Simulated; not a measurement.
COS: single-point calculation

- system: COS
- method: RKS B97M-V/def2-TZVPPD

The geometry is one partner of a complex, in the basis of both. The input adds 3 ghost centres (basis functions without nuclei or electrons, not drawn) at the places of a partner molecule, so the energy is that in the basis of the pair. The geometry comes from this level: PBE0-D4/def2-TZVP.

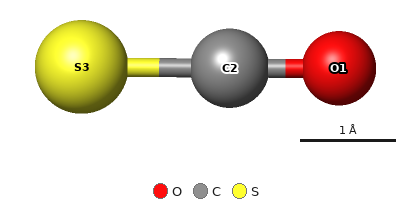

Fig. 1: The structure as given in the input (ball-and-stick view, seen at an oblique angle; atoms are numbered from 1 in the order of the input). Bond lengths as drawn: C–O 1.15 Å and C–S 1.56 Å.

## Input
```yaml
crystal:
  periodic: [false, false, false]
  atoms:
    - {symbol: O, position_ang: [0.661461, -1.226464, 1.918311]}
    - {symbol: C, position_ang: [0.105205, -0.220551, 1.857864]}
    - {symbol: S, position_ang: [-0.647006, 1.143393, 1.792110]}
basis:
  gaussian:
    orbitals: "def2-TZVPPD.json"
    ghost_atoms:
      - {symbol: Se, position_ang: [0.180386, -0.540426, -1.952225]}
      - {symbol: H, position_ang: [-1.139949, 0.082880, -1.813373]}
      - {symbol: H, position_ang: [0.840004, 0.761169, -1.802686]}
hamiltonian: {xc: {name: B97M-V}}
```

Run on 4 threads of Arm Neoverse N1, 15 GiB of memory available, shared host.

Launch command:
```bash
dft run in.yaml --threads 4 --pin off --events-out ev --progress --plain --max-ram 9574MiB
```

## Output
```
Functional definition: B97M-V
  name "B97M-V"
  cite "Mardirossian & Head-Gordon, J. Chem. Phys. 142, 074111 (2015) doi:10.1063/1.4907719"
  cite "Becke, J. Chem. Phys. 107, 8554 (1997) doi:10.1063/1.475007"
  cite "Vydrov & Van Voorhis, J. Chem. Phys. 133, 244103 (2010) doi:10.1063/1.3521275"
  # Of w^i u^j: cxij and so on, Table III.
  parameter cx00 = 1.000
  parameter cx01 = 1.308
  parameter cx02 = 1.901
  parameter cx10 = 0.416
  parameter cx11 = 3.070
  parameter css00 = 1.000
  parameter css02 = -1.855
  parameter css10 = -5.668
  parameter css32 = -20.497
  parameter css42 = -20.364
  parameter cos00 = 1.000
  parameter cos01 = 1.573
  parameter cos03 = -6.298
  parameter cos10 = 2.535
  parameter cos32 = -6.427
  parameter b = 6.0
  parameter c = 0.01
  gx(w, u) = cx00 + cx01*u + cx02*u^2 + (cx10 + cx11*u)*w
  gss(w, u) = css00 + css02*u^2 + css10*w + (css32*w^3 + css42*w^4)*u^2
  gos(w, u) = cos00 + cos01*u + cos03*u^3 + cos10*w + cos32*w^3*u^2
  exchange = spin_sum(e_x_unif_s*gx(b97_w, b97_u_x))
  correlation = spin_sum(e_c_pw_mod_same_spin*gss(b97_w, b97_u_same))
      + integral(e_c_pw_mod_opposite_spin*gos(b97_w_opposite, b97_u_opposite)) + vv10(b, c)
1195 factors; their error is unknown
mean field evaluation 1: about -13913.0315 eV, gradient 5.0e1 eV
mean field evaluation 2: about -13882.9496 eV, gradient 1.2e2 eV
mean field evaluation 4: about -13917.6470 eV, gradient 1.5e1 eV
mean field evaluation 8: about -13918.1461 eV, gradient 1.4e-1 eV
mean field -13918.14616659 eV, -511.4824375639 hartree, gradient 5.9e-5 eV, S^2 0.000000; 0 other end points of the search recorded, 0 dependent functions left out
reference -13918.14624382 eV, -511.4824404019 hartree; 15, 15 occupied and 204, 204 virtual orbitals, 1195 factors
Total energy: -13918.14624382 eV, -511.4824404019 hartree
```

## Summary

```tsv
quantity	value
outcome	converged
total energy	−13918.1462 eV
SCF solution under orbital rotations	stable
wall time	7.5 s (CPU time 28 s)
peak memory	0.45 GiB
```
